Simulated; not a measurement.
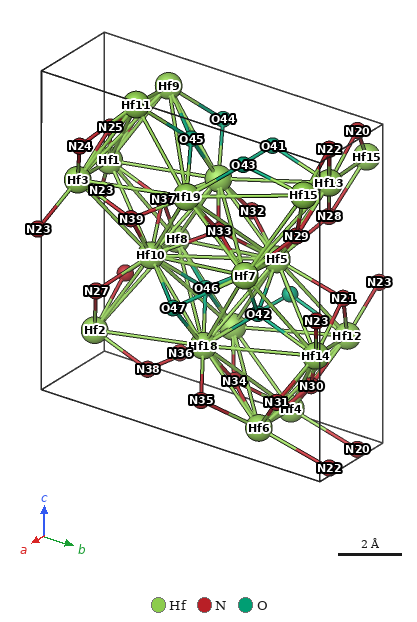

**Figure 1.** The structure as given in the input (ball-and-stick view of the cell of the calculation, seen slightly off an axis; atoms are numbered from 1 in the order of the input). An atom can appear more than once, as a periodic image.

Single-point calculation, with input and output: Hf$_{19}$N$_{20}$O$_{8}$ (part 1 of 2)

Hf$_{19}$N$_{20}$O$_{8}$ (defect cell, 47 atoms in the cell), computed with DFT PBE, scalar-relativistic, plane waves, PAW, spin-polarised.

The structure derives from a Materials Project entry. Figures and captions count atoms from 1; the log counts them from 0 in places.

## Output
```
Warning: checkpoint.read: spin seed differs: saved 5579d90e0f22…, current 41879481ceb7…; the loaded state replaces the seed-built initial guess (but the starting_ns of a DFT+U solve that opens without the state's occupation matrices), so the run may converge into the producing seed's basin, or, where the symmetry group that follows from this deck's starting moments and starting_ns does not hold the saved magnetisation, lose that magnetisation at its first build. Where atoms have moved since the state was saved, this difference can also decide whether moments are moved with them. A self-consistent run of this deck without the state starts from its starting moments and, under a DFT+U term, its starting_ns
scf.n_extra_bands = 17 over 321 filled bands (N_el = 642.0): the run solves 338 bands
Engine: dft, aarch64-unknown-linux-gnu
Pseudopotentials: kind: paw
Pseudopotential: Hf, paw, valence charge 26, recommended cutoff 420 eV (normal), Hf.paw
Pseudopotential: N, paw, valence charge 5, recommended cutoff 420 eV (normal), N.paw
Pseudopotential: O, paw, valence charge 6, recommended cutoff 420 eV (normal), O.paw
Functional definition: PBE
  parameter kappa = 0.804
  parameter beta = 0.06672455060314922
  exchange = pbe_x(kappa = kappa, mu = beta*pi^2/3)
  correlation = pbe_c(beta = beta)
Crystal: 47 atoms, lattice volume = 561.034 Å³
Basis set: ecut = 420 eV, 10957 PW (Γ), exchange–correlation on 90×128×144 points (8 copies of the dense FFT grid, shifted against one another)
Bands: 338, of which v1, the nominal top of the filled ones, is band 321 counted from 1 (320 counted from 0)
Symmetry: 1 space group operations
Space group: P1 (ITA 1), of the structure as read, at distance tolerance 8.2e-5 Å
k-points: 4
Non-local potential: Hf, projectors of the file, l = 0: 3, l = 1: 2, l = 2: 2, l = 3: 3
Non-local potential: N, projectors of the file, l = 0: 2, l = 1: 2, l = 2: 1
Non-local potential: O, projectors of the file, l = 0: 2, l = 1: 2, l = 2: 1
PAW form: soft (Blöchl's): semilocal exchange-correlation on the pseudo side does not see the compensation charge
PAW one-centre angular grid: Hf, 590 points (default); XC on 64 Gauss nodes
PAW one-centre angular grid: N, 110 points (default); XC on 64 Gauss nodes
PAW one-centre angular grid: O, 110 points (default); XC on 64 Gauss nodes
Initial density: read from a saved state, or passed on in memory by an earlier SCF of this step, an earlier step, the calling program or the single point that the run made first
Stability of the state it starts from, as read at its close in the collinear treatment: not read negative (Ritz values of 1 − χ₀K, real part plus size of imaginary part, from 1.0 to 1.2, by its mixing steps under no symmetry); its run was given moments
Initial wavefunctions: pseudopotential atomic-orbital guess
Functional: x = pbe(κ = 0.804, μ = 0.2195149727645171), c = pbe(β = 0.06672455060314922)
iter 1 solved again at ethr=8.75e-8 eV; its pass at ethr=3.10e-3 eV (dr2=5.62e-4 eV) is discarded
SCF iter   1: F=—  HF=-310996.427563 eV  |F-HF|=—  |Δ(HF+E_count)|=         —  Δρ=1.78e-6 (↑1.78e-6 ↓1.78e-6)  dr2=8.78e-8  dr2_m=2.22e-12  M=0.000 μB ∫|m|=0.000 μB  β_m=0.30  ethr=8.75e-8  ⟨swp⟩=4.0  Hψ=18910  notcnv=0
eigensolver tolerance schedule: the retry pair's looser diagonalisation over-reported the residual by 6392.27 of it (diagonalisation noise at 0.22 of the residual, at the tolerance the schedule requests for it); recorded, not acted on — ethr = c·dr2/N_el stays at c = 1.0e-1
preconditioner: auto → Resta (q_TF=auto, 2.790 Å⁻¹)  ε∞=7.0  [insulator: Δε(μ)=0.428 eV  Ē_g=15.670 eV  σ=0.050 eV  W_gap=1.00  n_scr=218 (ndim 8)  ℏωp=38.5 eV  f_vac=0.023  D(μ)=0.00/eV (n_scr^D=0)  ε∞_Penn≈7.0]
spin=Collinear: Resta preconditioning applied to the charge; magnetization (m = ρ↑ − ρ↓) channel mixes plain (no charge-response kernel on spin).
SCF iter   2: F=—  HF=-310996.427526 eV  |F-HF|=—  |Δ(HF+E_count)|=   3.63e-5  Δρ=1.00e-6 (↑9.98e-7 ↓1.00e-6)  dr2=3.95e-8  dr2_m=1.30e-12  M=0.000 μB ∫|m|=0.000 μB  β_m=0.44  ethr=1.37e-11  ⟨swp⟩=9.8  Hψ=16470  notcnv=0
SCF iter   3: F=-310996.427526 eV  HF=-310996.427526 eV  |F-HF|=1.72e-8  |Δ(HF+E_count)|=   1.71e-8  Δρ=6.87e-7 (↑6.85e-7 ↓6.87e-7)  dr2=2.00e-8  dr2_m=4.57e-13  M=0.000 μB ∫|m|=0.000 μB  ethr=6.16e-12  ⟨swp⟩=1.8  Hψ=6858  notcnv=0
SCF 1 converged in 3 iterations: F = -310996.427526 eV  dr2 = 2.00e-8
  greatest PAW one-centre occupation: 0.999 electrons in one spin orbital (limit 2), on the Hf atom at site 17 (counted from 0), in its partial waves of l = 0
NSCF: frozen V_eff on 4 k-points
SCF converged after 3 iterations
Magnetization: 0.0000 μB (321.0000 up, 321.0000 down)
Absolute magnetization: 0.0000 μB (∫|ρ↑−ρ↓|, with the PAW one-centre terms)
Spin contamination: 0.0000 ħ² per cell (⟨S²⟩ above its minimum at these occupations)
Per-site moments (μB) at R_I (Å): [(4.3239689807624115e-9, 0.8752239938813232), (-1.652245349818489e-8, 0.8728227161404051), (5.1287899359373704e-9, 0.8753672264475817), (5.776283909466281e-9, 0.8822080788749526), (1.9537241730136633e-9, 0.8770282344191409), (5.765655069165257e-9, 0.8805857033802506), (1.8925664300169004e-9, 0.8928231101180256), (-7.230456076532894e-9, 0.8995859494671429), (-4.269089294019231e-9, 0.8408890667364693), (-7.390431399329971e-9, 0.887760730329177), (-2.6461511093554578e-9, 0.8419095405751015), (-1.0781011999643301e-9, 0.8643772916361547), (-1.0638534538162928e-8, 0.8576919015862569), (-1.5045013452655916e-9, 0.8571688450440605), (-1.2537170898876808e-8, 0.8408507996758857), (3.379871839136648e-11, 0.833639270714414), (2.936848656670829e-9, 0.8424531441695629), (9.561948033966092e-9, 0.8590650695849236), (2.8714759391022603e-9, 0.8425792424196126), (9.39778517144951e-8, 0.8408507996758857), (-1.317453470327275e-8, 0.9059654320526125), (9.270126683597647e-8, 0.8412147269084765), (-2.377537001562416e-8, 0.8983973965295624), (-1.120515044114354e-8, 0.902258100404977), (-1.4347516787308146e-8, 0.8966460730383236), (8.361803407199648e-8, 0.8643772916361547), (8.631938323985321e-8, 0.8571688450440605), (-1.5106616175368018e-8, 0.9096803995721139), (-1.5693461135848856e-8, 0.9076650699655331), (-5.56956867359346e-8, 0.8922427635378976), (-5.579504524124548e-9, 0.8742612380584016), (-2.5179213824821422e-8, 0.8690907509311417), (-1.3040428833642434e-8, 0.8738962718301384), (-3.498095257568563e-8, 0.8828207629642753), (-7.372584059632998e-8, 0.8812802139954744), (8.436232989471929e-8, 0.833639270714414), (-1.275865727385446e-8, 0.8424531441695629), (-2.533694004495849e-8, 0.8590650695849236), (-1.2984251134526533e-8, 0.8425792424196126), (-8.502222716989738e-9, 0.8770282344191409), (-1.1012298651239831e-8, 0.8878586733444557), (-5.833524918044992e-9, 0.8803198556282573), (-8.225988531776408e-9, 0.8805857033802506), (-1.1006654826354034e-8, 0.9114433037885935), (-8.219288192046695e-9, 0.9134359638160833), (-2.1072985228368584e-8, 0.902700149010357), (-2.611491806174808e-8, 0.9021894602564445)]
Free energy (F): -310996.427526 eV
Harris-Foulkes:  -310996.427526 eV  (|F-HF|=1.72e-8)
Internal energy: -310996.427526 eV  (E = F + TS)
E sigma→0 (E₀):  -310996.427526 eV
Fermi energy:    17.610177 eV
--- Per-component energies (eV) ---
  E_band       = 1139.418095
  E_kinetic    = 12039.040234
  E_local      = -106326.728378  (includes V_loc(G=0)·N_el)
  E_nonlocal   = -22325.339560
  E_hartree    = 49362.231801
  E_xc         = -7503.364221
  E_vxc        = -7353.494976  (∫ρ·V_xc dr)
  E_paw        = -135431.071427  (= ΣΔE_a)
  E_vpaw       = 26381.460974  (= ΣTr[D̂ρ^β])
  E_aug_tail   = 0.021460  (compensation charges beyond the density's cutoff)
  E_ewald      = -100811.217435
  E_smearing   = -0.000000  (= −TS)
  E_closure    = -0.000000  (closes the sum)
  Σ components = -310996.427526   (vs F -310996.427526, Δ=0.00e0)
--- Forces (eV/Å), atoms counted from 1 ---
  atom   1  Hf    -0.00926078    -0.01292514    -0.00918442
  atom   2  Hf     0.01456720     0.01302315     0.02737662
  atom   3  Hf    -0.00079997     0.01228231    -0.01128303
  atom   4  Hf     0.01401157     0.00543049     0.00105313
  atom   5  Hf    -0.01857787     0.03141452     0.04416396
  atom   6  Hf     0.01524924    -0.00187863    -0.01384211
  atom   7  Hf    -0.03056710    -0.01545388     0.03843401
  atom   8  Hf     0.02894798    -0.00117406    -0.00507635
  atom   9  Hf    -0.00389310     0.01507640    -0.01020750
  atom  10  Hf    -0.01442354    -0.00429897    -0.00378942
  atom  11  Hf    -0.00801487    -0.01358843    -0.02431269
  atom  12  Hf     0.00979469    -0.01402346    -0.02609822
  atom  13  Hf     0.02546321    -0.00528717     0.00951018
  atom  14  Hf     0.00010952     0.01570747    -0.04092849
  atom  15  Hf     0.02566008     0.00886148     0.00005862
  atom  16  Hf     0.03760417     0.01299855    -0.02332609
  atom  17  Hf     0.01445745     0.02013156    -0.00274736
  atom  18  Hf     0.01638153    -0.01455724     0.00268734
  atom  19  Hf     0.01283725    -0.01946415     0.00097830
  atom  20  N     -0.01270310    -0.00235487    -0.01802613
  atom  21  N     -0.02340094    -0.00433883     0.01727543
  atom  22  N      0.01840526     0.00892378    -0.01743617
  atom  23  N     -0.04717946     0.00023828     0.00871720
  atom  24  N      0.03127219     0.00649130    -0.00168290
  atom  25  N      0.01378951     0.00102382     0.00363406
  atom  26  N     -0.02888697     0.01183686     0.03866972
  atom  27  N     -0.04859943    -0.01355820     0.03592977
  atom  28  N      0.02227887     0.01551693    -0.04050527
  atom  29  N     -0.00101150    -0.02177951    -0.00521777
  atom  30  N     -0.00480558     0.00718534     0.04085842
  atom  31  N     -0.00144978    -0.01527075    -0.01230683
  atom  32  N     -0.00259109     0.01201910     0.00620360
  atom  33  N      0.03539320    -0.00798118    -0.01177348
  atom  34  N     -0.02021554    -0.00648617     0.01078878
  atom  35  N     -0.03213132     0.00137376     0.01897274
  atom  36  N     -0.00279212     0.00282819    -0.00482430
  atom  37  N     -0.00062555    -0.00022775    -0.03426950
  atom  38  N     -0.00895078    -0.00363628     0.03507826
  atom  39  N     -0.01168271     0.00244056    -0.00974625
  atom  40  O      0.00361892    -0.01913263     0.00290917
  atom  41  O     -0.02290595    -0.00826424     0.01947769
  atom  42  O      0.01568676    -0.00124474    -0.01984989
  atom  43  O     -0.00934228    -0.00081936    -0.00441016
  atom  44  O      0.00305628     0.00142450    -0.01504208
  atom  45  O     -0.00841508    -0.00384800    -0.00094095
  atom  46  O      0.00714383    -0.01889680     0.01416286
  atom  47  O      0.00749924     0.02426446    -0.01013340
  max |Σ_I F_I| component: 2.09e-5 eV/Å
--- Band table (eV; the first three rows and the last of 8) ---
  k-point 0 ↑: bands = ["-44.3753", "-44.3511", "-44.3251", "-44.2575", "-44.1994", "-44.0876", "-44.0482", "-43.9825", "-43.8985", "-43.8775", ... 128 levels left out ..., "5.9831", "6.0094", "6.0140", "6.0261", "6.0271", "6.0295", "6.0369", "6.0404", "6.0546", "6.0608", "6.0635", "6.0700", "6.0743", "6.0769", "6.0842", "6.0909", "6.1025", "6.1097", "6.1363", "6.1505", "6.1662", "6.1859", "6.2171", "6.2214", "6.2263", "6.2289", "6.2321", "6.2417", "6.2456",
      "6.2460", "6.2628", "6.2656", "6.2705", "6.2813", "6.2840", "6.2892", "6.2958", "6.2965", "6.3002", "6.3050", "6.3059", "6.3139", "6.3201", "6.3420", "6.3547", "6.3678", "6.3830", "6.4027", "6.4118", "6.4201", "6.5868", "6.5892", "6.5966", "6.6069", "6.6097", "6.6152", "6.6175", "6.6196", "6.6255", "6.6317", "6.6345", "6.6390", "6.6430", "6.6456", "6.6504", "6.6530", "6.6730", "6.6836", "6.7038",
      "6.7123", "6.7161", "6.7430", "6.7442", "6.7490", "6.7523", "6.7539", "6.7571", "6.7638", "6.7693", "6.7722", "6.7765", "6.7799", "6.7864", "6.7919", "6.7960", "6.7976", "6.8054", "6.8117", "6.8304", "6.8456", "6.8599", "6.8677", "6.8805", "6.8828", "6.8926", "6.8938", "6.9085", "6.9998", "7.0199", "11.0865", "11.3640", "11.4260", "11.4767", "11.4943", "11.5865", "11.7887", "11.9216", "11.9874", "12.0629",
      "12.2727", "12.3517", "12.3922", "12.4659", "12.6604", "12.7589", "12.8650", "12.9133", "12.9516", "12.9587", "13.0892", "13.1544", "13.1874", "13.2662", "13.2865", "13.3266", "13.5140", "13.5229", "13.5633", "13.5940", "13.6200", "13.6319", "13.7253", "13.8206", "13.8655", "13.9201", "13.9524", "14.0949", "14.1579", "14.2362", "14.2598", "14.3038", "14.3789", "14.4090", "14.4813", "14.5330", "14.5864", "14.7562", "14.7863", "14.8660",
      "14.9161", "15.0106", "15.0669", "15.1202", "15.2046", "15.2551", "15.2803", "15.3118", "15.3445", "15.3862", "15.4405", "15.4887", "15.5328", "15.6097", "15.7393", "15.7583", "15.8130", "15.8750", "16.0300", "16.0384", "16.0488", "16.1527", "16.2497", "16.3875", "16.4476", "16.5362", "16.5644", "16.8468", "16.9060", "16.9629", "17.0258", "17.1673", "17.2821", "17.3959", "18.0597", "18.5626", "18.8314", "19.7675", "19.7695", "19.8144",
      "19.9835", "20.0117", "20.2605", "20.4628", "20.5575", "20.6369", "20.8602", "20.9504", "21.0018", "21.1688", "21.4492"]
```

Timing: the run behind this (47 atoms in its input, 3 SCF iterations) needed 8.4 min on 4 threads of Arm Neoverse V1, with a peak memory of 5.2 GiB. Command: `dft run input.yaml --threads 4 --pin off --max-ram 10240MiB --backend cpu --events-out ev --progress --plain --runs-dir out`. The host was shared, so the time is rough. The program was a development build.
